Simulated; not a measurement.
# RbFeF₃: exchange against distance

RbFeF₃, cubic, space group Pm3̄m (No. 221), a = 4.221 Å. The couplings belong to the antiferromagnetic state, calculated with the PBE+U functional (a plane-wave cutoff of 420 eV and 3 × 6 × 6 k-points for the magnetic cell of 10 atoms), with U = 4.5 eV on Fe d; the moments are 3.48 μB on Fe, counted near the atoms alone. They come from small turns of the moments, whose directions were held while everything else could respond. J is defined by E = −Σ J(ij) e(i)·e(j), with unit vectors along the moments and each pair counted twice, so positive values favour parallel moments.

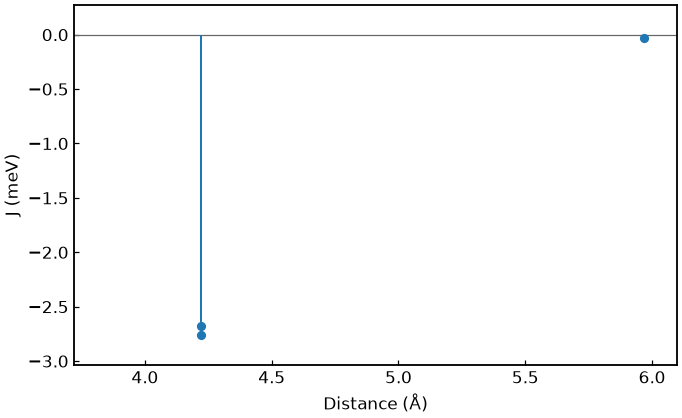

Pairs Fe–Fe at 4.22 Å (6 neighbours) have the strongest coupling: −2.73 meV, which favours antiparallel moments. No pair farther apart than 4.22 Å has more than a tenth of the largest coupling (pairs were taken out to 11.9 Å). As a check, the couplings were set against total energies of other collinear orders: the costliest of the three lies 31.8 meV a magnetic atom above this state in self-consistent runs, and 32.8 meV by the couplings. In experiment too, the crystal is an antiferromagnet. The cell is a computed one from the Materials Project, not a measured one.

What the underlying runs cost (PBE+U, spin-polarised, RbFeF3, cutoff 420 eV), all on 4 threads of Intel Xeon Platinum 8259CL at 2.50GHz (Skylake/Cascade Lake), shared host:

| run | atoms | k-mesh | wall time |
| --- | --- | --- | --- |
| SCF | 5 | 6×6×6 | 78 s |
| SCF | 10 | 6×6×3 | 16 s |
| SCF | 10 | 6×3×6 | 14 s |
| SCF, exchange couplings and bands, from a saved state | 10 | 3×6×6 | 16 min |

Each time is that of one step. Some steps read the files of earlier runs, which need not all be listed here.
